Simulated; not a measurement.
**Run report: Sn4Pd, single-point calculation**

- system: Sn4Pd (10 atoms in the cell)
- method: DFT PBE, scalar-relativistic, plane waves, PAW, no spin polarisation

The structure derives from an entry of the Crystallography Open Database. Figures and captions count atoms from 1; the log counts them from 0 in places.

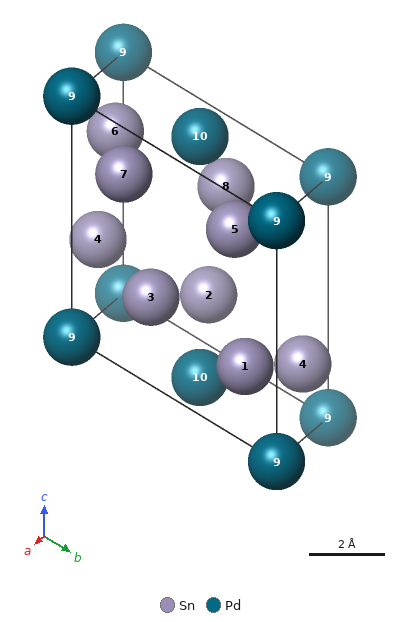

Figure 1. The structure as given in the input (spheres-only view of the cell of the calculation, seen slightly off an axis; atoms are numbered from 1 in the order of the input). An atom can appear more than once, as a periodic image.

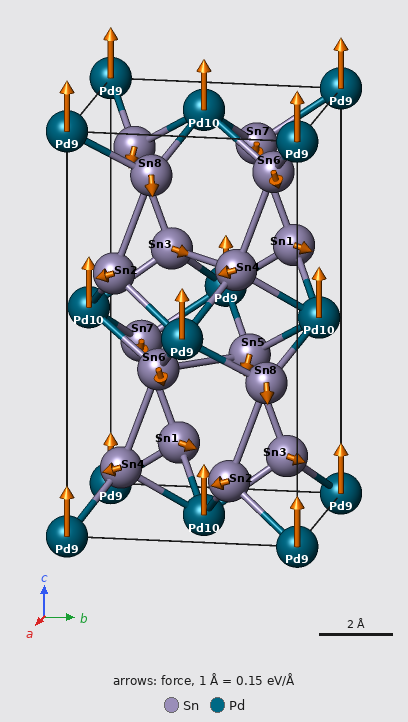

Figure 2. Forces on the atoms as orange arrows (ball-and-stick view of the cell 2 times as large as that of the calculation, set on its symmetry axes, seen slightly off an axis; atoms are numbered from 1 in the order of the input). The largest act on Pd9, Pd10 (0.22 eV/Å); Sn5, Sn6, Sn7, Sn8 (0.10 eV/Å); Sn1, Sn2, Sn3, Sn4 (0.08 eV/Å). The geometry is not a stationary point of this energy.

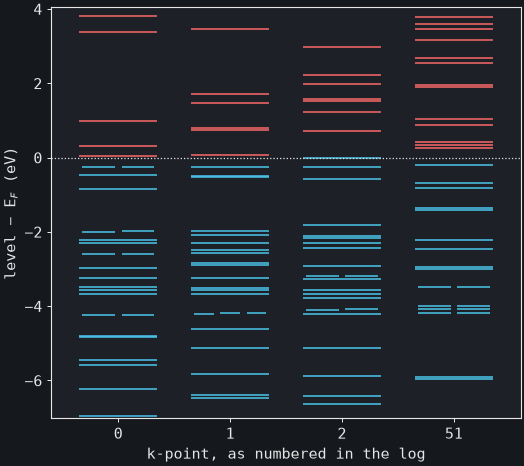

Figure 3. Kohn–Sham levels near the Fermi level (dotted) at the few k-points that the log prints; levels within 0.02 eV of each other stand side by side. The system is metallic on the full mesh.

The input and output of the run follow.

**The input**
```yaml
crystal:
  lattice:
    - [-6.3888, 0.0, 0.0]
    - [0.0, -6.4415, 0.0]
    - [0.0, 3.22075, 5.7231]
  atoms:
    - { symbol: Sn, position: [0.8298, 0.803, 0.2622] }
    - { symbol: Sn, position: [0.1702, 0.4592, 0.2622] }
    - { symbol: Sn, position: [0.6702, 0.303, 0.2622] }
    - { symbol: Sn, position: [0.3298, 0.9592, 0.2622] }
    - { symbol: Sn, position: [0.6697, 0.7114, 0.7552] }
    - { symbol: Sn, position: [0.3303, 0.0438, 0.7552] }
    - { symbol: Sn, position: [0.8303, 0.2114, 0.7552] }
    - { symbol: Sn, position: [0.1697, 0.5438, 0.7552] }
    - { symbol: Pd, position: [0.0, 0.0, 0.0] }
    - { symbol: Pd, position: [0.5, 0.5, 0.0] }
basis:
  ecutwfc: 420
  fft_grid_basis: typed
kpoints:
  mp_grid: { grid: [6, 6, 6] }
hamiltonian:
  xc: pbe
  pseudopotentials: { kind: paw }
scf:
  occupations: { method: gaussian, width: 0.05 }
output:
  forces: true
  stress: true
  eigenvalues: true
  bader: true
  write_density: true
  volumetric_format: npy
  elf: true
```

Launched with:
```bash
dft run input.yaml --threads 2 --pin off --max-ram 4096MiB --backend cpu --events-out ev --progress --plain --runs-dir out
```

**What the program printed**
```
Engine: dft, x86_64-unknown-linux-gnu
Pseudopotentials: kind: paw
Pseudopotential: Sn, paw, valence charge 14, recommended cutoff 420 eV (normal), Sn.paw
Pseudopotential: Pd, paw, valence charge 18, recommended cutoff 420 eV (normal), Pd.paw
Functional definition: PBE
  parameter kappa = 0.804
  parameter beta = 0.06672455060314922
  exchange = pbe_x(kappa = kappa, mu = beta*pi^2/3)
  correlation = pbe_c(beta = beta)
Crystal: 10 atoms, lattice volume = 235.525 Å³
Basis set: ecut = 420 eV, 4601 PW (Γ), exchange–correlation on 90×90×90 points (8 copies of the dense FFT grid, shifted against one another)
Bands: 89, of which v1, the nominal top of the filled ones, is band 74 counted from 1 (73 counted from 0)
Symmetry: 4 space group operations
Space group: Aea2 (ITA 41), of the structure as read, at distance tolerance 6.2e-5 Å
k-points: 52 of 216 (time reversal used)
Non-local potential: Sn, projectors of the file, l = 0: 2, l = 1: 2, l = 2: 2, l = 3: 2
Non-local potential: Pd, projectors of the file, l = 0: 2, l = 1: 2, l = 2: 2, l = 3: 1
PAW form: soft (Blöchl's): semilocal exchange-correlation on the pseudo side does not see the compensation charge
PAW one-centre angular grid: Sn, 590 points (default); XC on 64 Gauss nodes
PAW one-centre angular grid: Pd, 590 points (default); XC on 64 Gauss nodes
Initial density: superposition of atomic densities (neutral atoms: chi_scale 0, normalization atom), corrected by the library's trained network
Initial wavefunctions: pseudopotential atomic-orbital guess
Functional: x = pbe(κ = 0.804, μ = 0.2195149727645171), c = pbe(β = 0.06672455060314922)
SCF iter   1: F=—  HF=-62141.568537 eV  |F-HF|=—  |Δ(HF+E_count)|=         —  Δρ=2.14e-3  dr2=8.93e-3  ethr=1.77e-3  ⟨swp⟩=6.0  Hψ=18119  notcnv=0  defer=90
preconditioner: auto → Kerker (q_TF=auto, 2.525 Å⁻¹)  [metal: Δε(μ)=0.003 eV  Ē_g=17.813 eV  σ=0.050 eV  W_gap=0.04  n_scr=70 (ndim 8)  ℏωp=27.8 eV  f_vac=0.000  D(μ)=4.43/eV (n_scr^D=20)]
SCF iter   2: F=—  HF=-62141.569712 eV  |F-HF|=—  |Δ(HF+E_count)|=   1.17e-3  Δρ=1.28e-3  dr2=3.47e-3  ethr=6.03e-6  ⟨swp⟩=2.7  Hψ=8448  notcnv=0  defer=196
SCF iter   3: F=—  HF=-62141.570017 eV  |F-HF|=—  |Δ(HF+E_count)|=   3.05e-4  Δρ=2.12e-4  dr2=1.55e-4  ethr=2.34e-6  ⟨swp⟩=2.0  Hψ=5465  notcnv=0  defer=196
SCF iter   4: F=—  HF=-62141.570002 eV  |F-HF|=—  |Δ(HF+E_count)|=   1.45e-5  Δρ=8.00e-5  dr2=1.08e-5  ethr=1.05e-7  ⟨swp⟩=3.0  Hψ=8020  notcnv=0  defer=196
SCF iter   5: F=—  HF=-62141.569928 eV  |F-HF|=—  |Δ(HF+E_count)|=   7.42e-5  Δρ=2.02e-5  dr2=1.06e-6  ethr=7.32e-9  ⟨swp⟩=2.0  Hψ=5486  notcnv=0  defer=196
SCF iter   6: F=—  HF=-62141.569928 eV  |F-HF|=—  |Δ(HF+E_count)|=   1.46e-7  Δρ=6.11e-6  dr2=1.11e-7  ethr=7.17e-10  ⟨swp⟩=2.0  Hψ=7632  notcnv=0  defer=196
SCF iter   7: F=-62141.569928 eV  HF=-62141.569928 eV  |F-HF|=1.73e-9  |Δ(HF+E_count)|=   1.28e-8  Δρ=1.95e-6  dr2=1.34e-8  ethr=6.76e-11  ⟨swp⟩=9.9  Hψ=20056  notcnv=0
SCF 1 converged in 7 iterations: F = -62141.569928 eV  dr2 = 1.34e-8
  greatest PAW one-centre occupation: 0.999 electrons in one spin orbital (limit 2), on the Pd atom at site 9 (counted from 0), in its partial waves of l = 0
SCF converged after 7 iterations
Free energy (F): -62141.569928 eV
Harris-Foulkes:  -62141.569928 eV  (|F-HF|=1.73e-9)
Internal energy: -62141.564405 eV  (E = F + TS)
E sigma→0 (E₀):  -62141.567167 eV
Entropy (-TS):   -0.005524 eV (-0.552 meV/atom)
Fermi energy:    12.712452 eV
--- Per-component energies (eV) ---
  E_band       = -1012.825771
  E_kinetic    = 2527.920569
  E_local      = -11883.705950  (includes V_loc(G=0)·N_el)
  E_nonlocal   = 174.339578
  E_hartree    = 6434.822301
  E_xc         = -3402.448207
  E_vxc        = -1197.996571  (∫ρ·V_xc dr)
  E_paw        = -40592.257058  (= ΣΔE_a)
  E_vpaw       = -3503.020235  (= ΣTr[D̂ρ^β])
  E_aug_tail   = 0.000396  (compensation charges beyond the density's cutoff)
  E_ewald      = -15400.236035
  E_smearing   = -0.005524  (= −TS)
  E_closure    = 0.000000  (closes the sum)
  Σ components = -62141.569928   (vs F -62141.569928, Δ=0.00e0)
--- Forces (eV/Å), atoms counted from 1 ---
  atom   1  Sn     0.00079508     0.07973429    -0.02486815
  atom   2  Sn    -0.00079508    -0.07973429    -0.02486815
  atom   3  Sn    -0.00079508     0.07973429    -0.02486815
  atom   4  Sn     0.00079508    -0.07973429    -0.02486815
  atom   5  Sn     0.04670229    -0.01479672    -0.08351894
  atom   6  Sn    -0.04670229     0.01479672    -0.08351894
  atom   7  Sn    -0.04670229    -0.01479672    -0.08351894
  atom   8  Sn     0.04670229     0.01479672    -0.08351894
  atom   9  Pd     0.00000000     0.00000000     0.21677546
  atom  10  Pd     0.00000000     0.00000000     0.21677546
  max |Σ_I F_I| component: 2.53e-6 eV/Å
--- Stress (GPa, compression-positive) ---
        3.933512       0.000000       0.000000
        0.000000       3.940677       0.000000
        0.000000       0.000000       3.750305
  P = ⅓ Tr σ = 3.8748 GPa (38.748 kbar)
--- Band table (eV; the first three rows and the last of 52) ---
  k-point 0: bands = ["-72.3838", "-72.3838", "-38.1624", "-38.1624", "-38.1517", "-38.1517", "-38.0621", "-38.0619", "-8.9128", "-8.9074", "-8.8899", "-8.8587", "-8.8465", "-8.8429", "-8.8419", "-8.8292", "-8.8267", "-8.8166", "-8.8092", "-8.8041", "-8.7866", "-8.7793", "-8.7786", "-8.7688", "-8.7625", "-8.7620", "-8.7538", "-8.7460", "-8.7414", "-8.7386", "-8.7246", "-8.7233", "-8.7086", "-8.7078", "-8.6931", "-8.6845", "-8.6814", "-8.6780", "-8.6747", "-8.6694", "-8.6676", "-8.6671", "-8.6516", "-8.6422", "-8.6365", "-8.6188", "-8.6055", "-8.5914", "1.4776", "4.7140", "5.2560", "5.4407", "5.4681", "5.7552", "6.4892", "7.1417", "7.2762", "7.8921", "7.9216", "8.4710", "8.4771", "9.0380", "9.1492", "9.2272", "9.4698", "9.7523", "10.1095", "10.1278", "10.4136", "10.5034", "10.7206", "10.7311", "11.8620", "12.2516", "12.4594", "12.4728", "12.7626", "13.0253", "13.7047", "16.0950", "16.5318", "17.2808", "17.6729", "17.8317", "17.9508", "18.7114", "18.8096", "19.0014", "19.2151"]
  k-point 1: bands = ["-72.3838", "-72.3838", "-38.1624", "-38.1624", "-38.1517", "-38.1517", "-38.0621", "-38.0619", "-8.9133", "-8.8973", "-8.8829", "-8.8637", "-8.8487", "-8.8460", "-8.8341", "-8.8225", "-8.8194", "-8.8172", "-8.8048", "-8.7974", "-8.7844", "-8.7838", "-8.7838", "-8.7764", "-8.7621", "-8.7615", "-8.7607", "-8.7435", "-8.7378", "-8.7314", "-8.7263", "-8.7222", "-8.7187", "-8.7087", "-8.6963", "-8.6879", "-8.6816", "-8.6772", "-8.6720", "-8.6711", "-8.6661", "-8.6653", "-8.6534", "-8.6458", "-8.6447", "-8.6160", "-8.6093", "-8.5947", "1.6077", "4.6893", "4.8173", "5.0881", "5.2900", "6.2531", "6.3291", "6.8838", "7.5746", "8.0870", "8.5129", "8.5204", "8.5237", "9.0414", "9.1481", "9.2109", "9.4729", "9.8205", "9.8637", "10.1511", "10.2379", "10.4093", "10.6158", "10.7493", "12.1794", "12.2091", "12.4577", "12.7928", "13.4516", "13.5080", "14.1795", "14.4113", "16.1680", "17.6677", "17.6844", "17.9149", "17.9264", "17.9722", "18.0895", "18.5052", "18.8797"]
  k-point 2: bands = ["-72.3838", "-72.3838", "-38.1624", "-38.1624", "-38.1517", "-38.1517", "-38.0621", "-38.0619", "-8.9139", "-8.8749", "-8.8652", "-8.8568", "-8.8560", "-8.8474", "-8.8323", "-8.8263", "-8.8062", "-8.8016", "-8.7999", "-8.7996", "-8.7950", "-8.7831", "-8.7785", "-8.7742", "-8.7630", "-8.7611", "-8.7595", "-8.7533", "-8.7411", "-8.7396", "-8.7318", "-8.7193", "-8.7134", "-8.7107", "-8.7077", "-8.6911", "-8.6832", "-8.6807", "-8.6775", "-8.6735", "-8.6608", "-8.6595", "-8.6559", "-8.6533", "-8.6432", "-8.6225", "-8.6168", "-8.6013", "1.9911", "3.6238", "4.7770", "5.1168", "5.3558", "6.0790", "6.3055", "6.8192", "7.5846", "8.5042", "8.6090", "8.6248", "8.9457", "9.0485", "9.1456", "9.4422", "9.5202", "9.5382", "9.8023", "10.2849", "10.4143", "10.5376", "10.6135", "10.8867", "12.1475", "12.4722", "12.6883", "13.4418", "13.9369", "14.2386", "14.2980", "14.6835", "14.9476", "15.6983", "16.9517", "17.0408", "17.6885", "17.7525", "18.1907", "18.2566", "18.8989"]
  k-point 51: bands = ["-72.3838", "-72.3838", "-38.1624", "-38.1624", "-38.1517", "-38.1517", "-38.0620", "-38.0620", "-8.8948", "-8.8923", "-8.8812", "-8.8774", "-8.8452", "-8.8440", "-8.8265", "-8.8196", "-8.8168", "-8.8166", "-8.8110", "-8.8087", "-8.7993", "-8.7880", "-8.7874", "-8.7780", "-8.7742", "-8.7674", "-8.7593", "-8.7448", "-8.7414", "-8.7204", "-8.7200", "-8.7162", "-8.7133", "-8.7043", "-8.7020", "-8.6958", "-8.6933", "-8.6860", "-8.6640", "-8.6601", "-8.6539", "-8.6517", "-8.6479", "-8.6470", "-8.6257", "-8.6248", "-8.6137", "-8.6123", "3.3362", "3.3410", "4.1311", "4.1662", "4.7901", "4.8445", "6.7448", "6.7988", "8.5387", "8.5405", "8.6263", "8.6268", "8.7200", "8.7236", "9.2390", "9.2405", "9.7032", "9.7598", "10.2534", "10.4989", "11.3037", "11.3670", "11.8934", "12.0233", "12.5103", "12.9754", "13.0585", "13.1281", "13.5900", "13.7511", "14.6206", "14.6771", "15.2674", "15.3925", "15.8892", "16.1718", "16.3092", "16.4884", "16.7965", "16.8936", "18.1458"]
--- Bader charges: 10 sites ---
  site symbol  charge [e]  shift [e]
     0     Sn      0.1996     0.0000
     1     Sn      0.1996     0.0000
     2     Sn      0.1995     0.0000
     3     Sn      0.1996     0.0000
     4     Sn      0.2189     0.0000
     5     Sn      0.2189     0.0000
     6     Sn      0.2189     0.0000
     7     Sn      0.2189     0.0000
     8     Pd     -0.8369     0.0001
     9     Pd     -0.8369     0.0001
  estimated error of the sums over rays = 3.3e-4 e
```

**Summary**

| quantity | value |
| --- | --- |
| outcome | converged |
| space group (tolerance 0.01 Å) | Aea2 (41) |
| electrons treated | 148 |
| free energy | −62141.5699 eV |
| Fermi energy | 12.712 eV |
| gap on the k-point mesh | none (metallic) |
| pressure | 3.87 GPa |
| largest force (length of the vector) | 0.217 eV/Å |
| hardware | 2 threads of Intel Xeon @ 2.70GHz, 189 GiB of memory available, shared host |
| wall time | 96 s (CPU time 3.2 min) |
| peak memory | 1 GiB |
